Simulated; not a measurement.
## C2H4FNO: molecular dynamics (part 1 of 2)

C2H4FNO, computed with RKS revPBE/def2-SVP.

The geometry comes from this level: PBE0-D4/def2-TZVP. Figures and captions count atoms from 1; the log counts them from 0 in places.

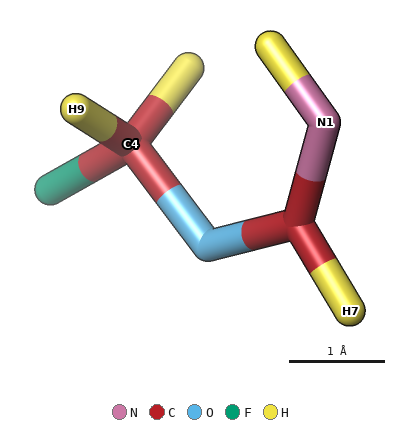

The structure as given in the input (stick view, seen at a tilt; atoms are numbered from 1 in the order of the input). Bond lengths as drawn: C–F 1.35 Å, C–H 1.09 to 1.10 Å, C–N 1.26 Å, C–O 1.35 to 1.40 Å and H–N 1.02 Å.

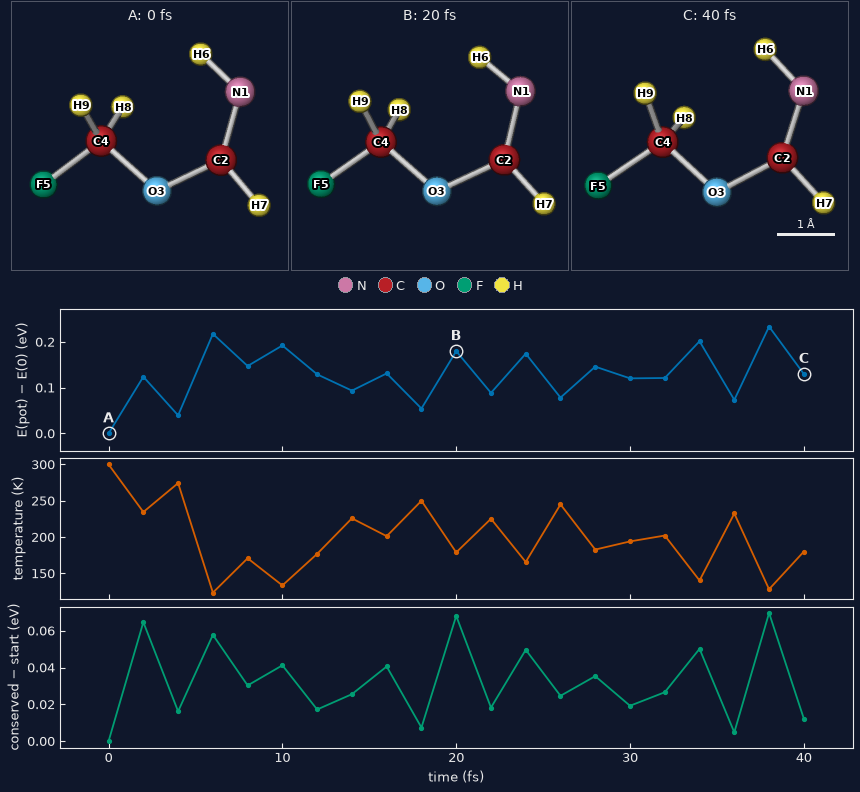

Frames of the molecular dynamics (ball-and-stick, seen at a tilt) above the curves, on which the letters mark them. The trajectory kept here has 21 frames over 40 fs. The temperature starts at 300 K, ranges from 124 to 300 K and averages 189 K over the second half. The potential energy ends 0.130 eV above its first value. The conserved quantity stays within 0.07 eV. After an unweighted best fit of the last frame on the first, the root-mean-square displacement is 0.18 Å.

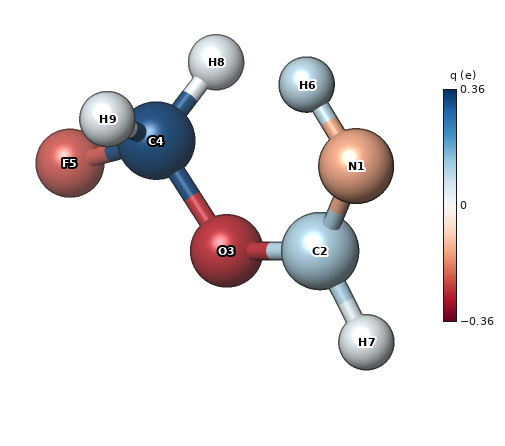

Mulliken charges, as the colour of each atom (ball-and-stick view, seen at a tilt; atoms are numbered from 1 in the order of the input). By element: N −0.13, C +0.11 to +0.34, O −0.27, F −0.24 and H +0.03 to +0.09 e.

The input and output of the run follow.

### The input
```yaml
crystal:
  periodic: [false, false, false]
  atoms:
    - {symbol: N, position_ang: [0.181146, 0.893629, -1.516241]}
    - {symbol: C, position_ang: [0.981695, 0.250981, -0.789632]}
    - {symbol: O, position_ang: [0.769957, -0.414205, 0.364291]}
    - {symbol: C, position_ang: [-0.531917, -0.417064, 0.870987]}
    - {symbol: F, position_ang: [-0.491998, -1.136458, 2.012366]}
    - {symbol: H, position_ang: [-0.776107, 0.910733, -1.174148]}
    - {symbol: H, position_ang: [2.032066, 0.167154, -1.060118]}
    - {symbol: H, position_ang: [-1.219006, -0.904234, 0.168966]}
    - {symbol: H, position_ang: [-0.857436, 0.603163, 1.106431]}
basis:
  gaussian: {orbitals: def2-SVP}
hamiltonian: {xc: {name: revPBE}}
md: {timestep: 2 fs, n_steps: 20, ensemble: nvt_nose_hoover, temperature: 300, initial_velocities: maxwell_boltzmann, seed: 546}
```

Command:
```bash
dft run in.yaml --threads 2 --pin off --events-out ev --progress --plain --max-ram 4352MiB
```

### Output
```
Functional definition: revPBE
  name "revPBE"
  cite "Zhang & Yang, Phys. Rev. Lett. 80, 890 (1998) doi:10.1103/PhysRevLett.80.890"
  cite "Perdew, Burke & Ernzerhof, Phys. Rev. Lett. 77, 3865 (1996) doi:10.1103/PhysRevLett.77.3865"
  parameter kappa = 1.245
  parameter beta = 0.06672455060314922
  exchange = pbe_x(kappa = kappa, mu = beta*pi^2/3)
  correlation = pbe_c(beta = beta)
1011 factors; their error is unknown
mean field evaluation 1: about -8376.8705 eV, gradient 5.5e1 eV
mean field evaluation 2: about -8363.8899 eV, gradient 8.9e1 eV
mean field evaluation 4: about -8383.1682 eV, gradient 7.6e0 eV
mean field evaluation 8: about -8383.2650 eV, gradient 2.3e-1 eV
mean field evaluation 16: about -8383.2076 eV, gradient 1.7e-4 eV
mean field -8383.20760426 eV, -308.0771971143 hartree, gradient 6.2e-5 eV, S^2 0.000000; 0 other end points of the search recorded, 0 dependent functions left out
the calculation of the forces begins
reference -8383.20763513 eV, -308.0771982488 hartree; 20, 20 occupied and 70, 70 virtual orbitals, 1011 factors
md step     0: t =     0.00 fs  T =   300.0 K  F+E_penalty+E_count = -8383.20760426 eV  E_kin = 0.271446 eV  conserved = -8382.93615826 eV  (28 SCF iters)
these checks for a lower state are left out or cut short: starts, cluster_reference, orbital_swaps, neighbouring_geometries, increment
1011 factors; their error is unknown
mean field -8383.08370123 eV, -308.0726437618 hartree, gradient 1.9e-5 eV, S^2 0.000000; 0 other end points of the search recorded, 0 dependent functions left out
[... from here on the field's lines of each further geometry are left out, up to the last ...]
md step     1: t =     2.00 fs  T =   234.5 K  F+E_penalty+E_count = -8383.08370123 eV  E_kin = 0.212193 eV  conserved = -8382.87151269 eV  (31 SCF iters)
md step     2: t =     4.00 fs  T =   274.3 K  F+E_penalty+E_count = -8383.16813234 eV  E_kin = 0.248213 eV  conserved = -8382.91996140 eV  (31 SCF iters)
md step     3: t =     6.00 fs  T =   123.5 K  F+E_penalty+E_count = -8382.99007652 eV  E_kin = 0.111768 eV  conserved = -8382.87839900 eV  (31 SCF iters)
md step     4: t =     8.00 fs  T =   170.8 K  F+E_penalty+E_count = -8383.06028948 eV  E_kin = 0.154584 eV  conserved = -8382.90589094 eV  (31 SCF iters)
md step     5: t =    10.00 fs  T =   133.5 K  F+E_penalty+E_count = -8383.01538779 eV  E_kin = 0.120759 eV  conserved = -8382.89496104 eV  (31 SCF iters)
md step     6: t =    12.00 fs  T =   176.9 K  F+E_penalty+E_count = -8383.07850987 eV  E_kin = 0.160098 eV  conserved = -8382.91895491 eV  (31 SCF iters)
md step     7: t =    14.00 fs  T =   225.8 K  F+E_penalty+E_count = -8383.11406010 eV  E_kin = 0.204299 eV  conserved = -8382.91063769 eV  (31 SCF iters)
md step     8: t =    16.00 fs  T =   201.3 K  F+E_penalty+E_count = -8383.07643938 eV  E_kin = 0.182113 eV  conserved = -8382.89559912 eV  (31 SCF iters)
md step     9: t =    18.00 fs  T =   250.0 K  F+E_penalty+E_count = -8383.15319290 eV  E_kin = 0.226167 eV  conserved = -8382.92876830 eV  (31 SCF iters)
md step    10: t =    20.00 fs  T =   178.9 K  F+E_penalty+E_count = -8383.02778829 eV  E_kin = 0.161895 eV  conserved = -8382.86811447 eV  (31 SCF iters)
md step    11: t =    22.00 fs  T =   225.2 K  F+E_penalty+E_count = -8383.11895780 eV  E_kin = 0.203766 eV  conserved = -8382.91792182 eV  (31 SCF iters)
md step    12: t =    24.00 fs  T =   165.8 K  F+E_penalty+E_count = -8383.03326657 eV  E_kin = 0.149999 eV  conserved = -8382.88652995 eV  (31 SCF iters)
md step    13: t =    26.00 fs  T =   245.0 K  F+E_penalty+E_count = -8383.12930989 eV  E_kin = 0.221669 eV  conserved = -8382.91152658 eV  (31 SCF iters)
md step    14: t =    28.00 fs  T =   182.8 K  F+E_penalty+E_count = -8383.06166065 eV  E_kin = 0.165393 eV  conserved = -8382.90084096 eV  (31 SCF iters)
md step    15: t =    30.00 fs  T =   194.0 K  F+E_penalty+E_count = -8383.08725695 eV  E_kin = 0.175563 eV  conserved = -8382.91692672 eV  (31 SCF iters)
md step    16: t =    32.00 fs  T =   202.1 K  F+E_penalty+E_count = -8383.08649413 eV  E_kin = 0.182895 eV  conserved = -8382.90957994 eV  (31 SCF iters)
md step    17: t =    34.00 fs  T =   140.2 K  F+E_penalty+E_count = -8383.00622341 eV  E_kin = 0.126894 eV  conserved = -8382.88600163 eV  (31 SCF iters)
md step    18: t =    36.00 fs  T =   232.5 K  F+E_penalty+E_count = -8383.13422105 eV  E_kin = 0.210344 eV  conserved = -8382.93137643 eV  (29 SCF iters)
md step    19: t =    38.00 fs  T =   128.2 K  F+E_penalty+E_count = -8382.97414813 eV  E_kin = 0.115967 eV  conserved = -8382.86652005 eV  (31 SCF iters)
the calculation of the forces begins
reference -8383.07772100 eV, -308.0724239925 hartree; 20, 20 occupied and 70, 70 virtual orbitals, 1011 factors
1011 factors; their error is unknown
mean field evaluation 192: about -8383.0777 eV, gradient 5.1e-2 eV
mean field -8383.07768953 eV, -308.0724228363 hartree, gradient 2.1e-5 eV, S^2 0.000000; 1 other end points of the search recorded, 0 dependent functions left out
the calculation of the forces begins
reference -8383.07772100 eV, -308.0724239925 hartree; 20, 20 occupied and 70, 70 virtual orbitals, 1011 factors
md step    20: t =    40.00 fs  T =   180.0 K  F+E_penalty+E_count = -8383.07768953 eV  E_kin = 0.162902 eV  conserved = -8382.92391132 eV  (29 SCF iters)
Total energy: -8383.07772100 eV, -308.0724239925 hartree
Atom 0 at     0.232499     0.996674    -1.562599 Å, force    -1.085570     0.337198    -0.221126 eV/Å
Atom 1 at     0.954338     0.268376    -0.829847 Å, force     0.793159    -1.113426     0.639024 eV/Å
Atom 2 at     0.781701    -0.444802     0.367568 Å, force    -0.821824     0.855834    -0.664922 eV/Å
Atom 3 at    -0.546963    -0.513272     0.839265 Å, force    -1.101761    -1.542764     0.603093 eV/Å
Atom 4 at    -0.499815    -1.114641     2.110006 Å, force     0.049703     0.752935    -1.079124 eV/Å
Atom 5 at    -0.745915     1.097352    -1.247903 Å, force     0.005803     0.172688     0.112895 eV/Å
Atom 6 at     1.947009     0.012287    -1.189242 Å, force     0.899930     0.052956     0.021496 eV/Å
Atom 7 at    -1.169897    -1.224908     0.166968 Å, force     0.636767     0.769801     0.559309 eV/Å
Atom 8 at    -1.099090     0.473742     0.920365 Å, force     0.623793    -0.285221     0.029357 eV/Å
Dipole moment:    -0.293887     0.012761    -0.039136 e Å
```

### Trajectory as extended XYZ (Å, eV, eV/Å), 21 frames, from step=0 to step=20
```
9
Properties=species:S:1:pos:R:3:forces:R:3 step=0 time_fs=0.0 energy=-8383.20760 temperature=300.0
N     0.1811    0.8936   -1.5162   -0.3603   0.8101  -1.1670
C     0.9817    0.2510   -0.7896    0.4428  -0.2506   0.2334
O     0.7700   -0.4142    0.3643    0.4954  -0.3443   0.3637
C    -0.5319   -0.4171    0.8710    0.0756  -0.2612   0.3914
F    -0.4920   -1.1365    2.0124   -0.0660  -0.3661   0.6142
H    -0.7761    0.9107   -1.1741   -0.5742   0.0351   0.1656
H     2.0321    0.1672   -1.0601    0.6987  -0.0676  -0.1608
H    -1.2190   -0.9042    0.1690   -0.4593  -0.2084  -0.4881
H    -0.8574    0.6032    1.1064   -0.2528   0.6531   0.0476
9
Properties=species:S:1:pos:R:3:forces:R:3 step=1 time_fs=2.0 energy=-8383.08370 temperature=234.5
N     0.1764    0.9008   -1.5118    2.6994   0.5332  -1.9625
C     0.9872    0.2507   -0.7960    0.7961  -0.3578   0.0726
O     0.7742   -0.4136    0.3618    0.1790  -0.1760   0.4686
C    -0.5487   -0.4143    0.8660    1.1414  -0.2737   0.8660
F    -0.4901   -1.1396    2.0223   -0.2710   0.1403  -0.0197
H    -0.7221    0.8782   -1.1748   -3.4605   0.1419   1.1737
H     2.0475    0.1196   -1.0747    0.1548   0.1438  -0.0680
H    -1.1715   -0.9185    0.1429   -1.0060  -0.4821  -0.6584
H    -0.8784    0.6176    1.0736   -0.2333   0.3304   0.1277
9
Properties=species:S:1:pos:R:3:forces:R:3 step=2 time_fs=4.0 energy=-8383.16813 temperature=274.3
N     0.1792    0.9095   -1.5128   -1.0980   0.2563  -0.4501
C     0.9952    0.2492   -0.8020    0.9038  -0.5160   0.0812
O     0.7790   -0.4134    0.3604   -0.1116  -0.0432   0.5504
C    -0.5619   -0.4124    0.8638    0.9151  -0.5899   0.1994
F    -0.4887   -1.1425    2.0322   -0.4183   0.5634  -0.5690
H    -0.8006    0.8511   -1.1304    0.7515   0.3041  -0.3286
H     2.0688    0.0775   -1.0919   -0.4694   0.3795   0.0456
H    -1.1624   -0.9512    0.0917   -0.4526   0.0964   0.3466
H    -0.9082    0.6447    1.0457   -0.0206  -0.4505   0.1244
9
Properties=species:S:1:pos:R:3:forces:R:3 step=3 time_fs=6.0 energy=-8382.99008 temperature=123.5
N     0.1788    0.9189   -1.5151   -2.0656  -0.2347   0.4074
C     1.0061    0.2461   -0.8079    0.1199  -0.3096   0.0053
O     0.7834   -0.4133    0.3604   -0.3525   0.0565   0.5317
C    -0.5721   -0.4124    0.8623    0.7183  -1.0330  -0.3978
F    -0.4881   -1.1442    2.0409   -0.5051   0.8436  -0.9504
H    -0.8503    0.8357   -1.0987    2.3503   0.4484  -0.9239
H     2.0721    0.0500   -1.1073   -0.4568   0.4661   0.0333
H    -1.1708   -0.9803    0.0537    0.0490   0.5703   1.1201
H    -0.9389    0.6546    1.0225    0.1424  -0.8077   0.1742
9
Properties=species:S:1:pos:R:3:forces:R:3 step=4 time_fs=8.0 energy=-8383.06029 temperature=170.8
N     0.1729    0.9277   -1.5162   -0.3587  -0.7268   0.4989
C     1.0175    0.2420   -0.8137   -1.2414   0.2273  -0.1399
O     0.7870   -0.4130    0.3616   -0.4903   0.1272   0.3802
C    -0.5800   -0.4158    0.8594    1.0041  -1.3864  -0.3121
F    -0.4886   -1.1443    2.0477   -0.5402   0.9604  -1.1378
H    -0.8100    0.8374   -1.1023    1.2591   0.4224  -0.5112
H     2.0580    0.0403   -1.1214    0.1399   0.3634  -0.0864
H    -1.1772   -0.9875    0.0587    0.0869   0.4744   1.0319
H    -0.9641    0.6335    1.0060    0.1406  -0.4620   0.2763
9
Properties=species:S:1:pos:R:3:forces:R:3 step=5 time_fs=10.0 energy=-8383.01539 temperature=133.5
N     0.1659    0.9344   -1.5159    3.9486  -0.8867  -0.6815
C     1.0248    0.2387   -0.8199   -2.1555   0.6950  -0.2782
O     0.7895   -0.4125    0.3638   -0.5436   0.1754   0.1104
C    -0.5847   -0.4235    0.8556    1.7118  -1.3545   0.4953
F    -0.4902   -1.1423    2.0522   -0.5084   0.9139  -1.1329
H    -0.7215    0.8553   -1.1255   -2.6865   0.1474   1.1300
H     2.0492    0.0445   -1.1389    0.5539   0.2196  -0.1234
H    -1.1803   -0.9765    0.1031   -0.3500  -0.1962   0.1132
H    -0.9840    0.5948    1.0001    0.0297   0.2859   0.3671
```

Time and hardware: the run behind this (9 atoms in its input) took 29 s on 2 threads of Arm Neoverse V1. The host was shared with other jobs. The program was a development build.
